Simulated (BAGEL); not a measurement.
**CSeO (carbonyl selenide) at HF/3-21G (density fitting with cc-pvqz-jkfit)**

What is the vertical singlet–triplet gap of CSeO (carbonyl selenide) at HF/3-21G (density fitting with cc-pvqz-jkfit)? 

The calculation is run with BAGEL 1.2.2.

5 further runs of the same task are left out: 2 that didn't finish, 3 set aside as unsound or not needed.

**What was measured.**

NIST CCCBDB quotes, for the gas: dipole moment 0.75 D.

The runs below are set against these values where they give the same quantity.

### 1 The system as given

CSeO: 3 atoms, total charge 0, spin state singlet. As SMILES, `O=C=[Se]`. Geometry: relaxed at PBE0-D4/def2-TZVP.

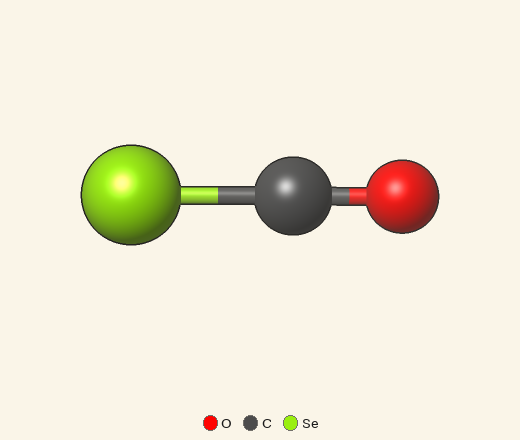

The structure, seen from a chosen angle (oxygen red, carbon dark grey, selenium green).

### 2 The energy at HF/3-21G (density fitting with cc-pvqz-jkfit)

Input file input.json:

```json
{ "bagel" : [

{
  "title" : "molecule",
  "basis" : "3-21g",
  "df_basis" : "cc-pvqz-jkfit",
  "angstrom" : true,
  "geometry" : [
    { "atom" : "O", "xyz" : [   -0.819960,    0.994920,   -0.346520 ] },
    { "atom" : "C", "xyz" : [   -0.114120,    0.138480,   -0.048230 ] },
    { "atom" : "Se", "xyz" : [    0.934090,   -1.133390,    0.394750 ] }
  ]
},
{ "title" : "hf" },
{ "title" : "print", "file" : "orbitals.molden", "orbitals" : true }

]}
```

Command:

```sh
$ BAGEL_NUM_THREADS=1 BAGEL input.json > input.out
```

The log of the run:

```text
* using 1 threads per process

  ===============================================================
  ===============================================================

  *** Geometry ***

  { "atom" : "O", "xyz" : [     -1.549500,      1.880126,     -0.654828 ] },
  { "atom" : "C", "xyz" : [     -0.215656,      0.261689,     -0.091141 ] },
  { "atom" : "Se", "xyz" : [      1.765174,     -2.141797,      0.745969 ] },

  Number of auxiliary basis functions:      430

  Since a DF basis is specified, we compute 2- and 3-index integrals:
    o Being stored without compression. Storage requirement is 0.006 GB

  Number of basis functions:       40
  Number of electrons      :       48

    * METHOD: MOLECULE                             0.11

  *** RHF ***

  === Nuclear Repulsion ===
   135.7572335533

      * DIIS with orbital gradients will be used.

  === RHF iteration (3-21g) ===
      0      -2500.47826975          0.02813247           0.03
      1      -2500.50213705          0.02878527           0.03
      2      -2500.58147393          0.00173961           0.03
      3      -2500.58224412          0.00112807           0.03
      4      -2500.58249882          0.00020928           0.03
      5      -2500.58252003          0.00006326           0.02
      6      -2500.58252167          0.00000802           0.02
      7      -2500.58252169          0.00000084           0.03
      8      -2500.58252169          0.00000018           0.02
      9      -2500.58252169          0.00000008           0.03
     10      -2500.58252169          0.00000001           0.02
     11      -2500.58252169          0.00000000           0.03
    * SCF iteration converged.

    * Permanent dipole moment:
           (   -0.047442,     0.057562,    -0.020048) a.u.

    * METHOD: HF                                   0.39

    * METHOD: PRINT                                0.00

  ===============================================================
```

Run time: 0.74 s. Hardware: 1 thread of Arm Neoverse V2, shared host; peak memory 0.081 GiB.

### 3 The triplet at the same level

Input file input.json:

```json
{ "bagel" : [

{
  "title" : "molecule",
  "basis" : "3-21g",
  "df_basis" : "cc-pvqz-jkfit",
  "angstrom" : "true",
  "geometry" : [
    { "atom" : "O", "xyz" : [      -0.819960,       0.994920,      -0.346520 ] },
    { "atom" : "C", "xyz" : [      -0.114120,       0.138480,      -0.048230 ] },
    { "atom" : "Se", "xyz" : [       0.934090,      -1.133390,       0.394750 ] }
  ]
},

{ "title" : "uhf", "nopen" : 2 },

{ "title" : "print", "file" : "orbitals.molden", "orbitals" : "true" }

]}
```

Command:

```sh
$ BAGEL_NUM_THREADS=1 BAGEL input.json > input.out
```

The log of the run:

```text
* using 1 threads per process

  ===============================================================
  ===============================================================

  *** Geometry ***

  { "atom" : "O", "xyz" : [     -1.549500,      1.880126,     -0.654828 ] },
  { "atom" : "C", "xyz" : [     -0.215656,      0.261689,     -0.091141 ] },
  { "atom" : "Se", "xyz" : [      1.765174,     -2.141797,      0.745969 ] },

  Number of auxiliary basis functions:      430

  Since a DF basis is specified, we compute 2- and 3-index integrals:
    o Being stored without compression. Storage requirement is 0.006 GB

  Number of basis functions:       40
  Number of electrons      :       48

    * METHOD: MOLECULE                             0.10

  *** Open-shell HF ***

  === Nuclear Repulsion ===
   135.7572335533

      * DIIS with orbital gradients will be used.

  === UHF iteration (3-21g) ===
      0      -2500.30379719          0.05428492           0.04
      1      -2500.36624402          0.05041504           0.04
      2      -2500.39569034          0.04013040           0.04
      3      -2500.44031847          0.00197575           0.04
      4      -2500.44099379          0.00102535           0.04
      5      -2500.44116661          0.00062458           0.04
      6      -2500.44127576          0.00039584           0.04
      7      -2500.44138020          0.00022313           0.04
      8      -2500.44143289          0.00012780           0.04
      9      -2500.44144801          0.00010368           0.04
     10      -2500.44145811          0.00009485           0.04
     11      -2500.44148392          0.00007200           0.04
     12      -2500.44150261          0.00004245           0.04
     13      -2500.44150868          0.00002071           0.04
     14      -2500.44151088          0.00000912           0.04
     15      -2500.44151198          0.00000615           0.04
     16      -2500.44151281          0.00000507           0.05
     17      -2500.44151312          0.00000503           0.04
     18      -2500.44151332          0.00000482           0.04
     19      -2500.44151377          0.00000270           0.04
     20      -2500.44151392          0.00000126           0.04
     21      -2500.44151392          0.00000061           0.04
     22      -2500.44151392          0.00000040           0.04
     23      -2500.44151392          0.00000025           0.04
     24      -2500.44151392          0.00000020           0.04
     25      -2500.44151392          0.00000008           0.04
     26      -2500.44151392          0.00000008           0.04
     27      -2500.44151392          0.00000008           0.04
     28      -2500.44151392          0.00000007           0.04
     29      -2500.44151392          0.00000003           0.04
     30      -2500.44151392          0.00000001           0.04
    * SCF iteration converged.

    * S^2 (UHF) is 2.0120

    * Permanent dipole moment:
           (   -0.627916,     0.761899,    -0.265362) a.u.

    * METHOD: UHF                                  1.37

    * METHOD: PRINT                                0.00

  ===============================================================
```

Run time: 1.7 s. Hardware: 1 thread of Arm Neoverse V2, shared host; peak memory 0.081 GiB.

### 4 Outcome

At HF/3-21G (density fitting with cc-pvqz-jkfit):

```
                                        quantity           value
                           singlet: total energy  -2500.58252 Eh
                          singlet: dipole moment          0.20 D
                            singlet: HOMO energy       -10.21 eV
                            singlet: LUMO energy         3.17 eV
                          singlet: HOMO–LUMO gap        13.38 eV
                           triplet: total energy  -2500.44151 Eh
                          triplet: dipole moment          2.60 D
                                   triplet: ⟨S²⟩           2.012
vertical energy of the triplet above the singlet        3.837 eV
```

In words: At this shape the triplet lies 3.84 eV (370 kJ/mol) above the singlet. At HF/3-21G: Experiment gives 0.75 D for the dipole moment (NIST CCCBDB), so the computed value is 0.55 D (74 %) too low.
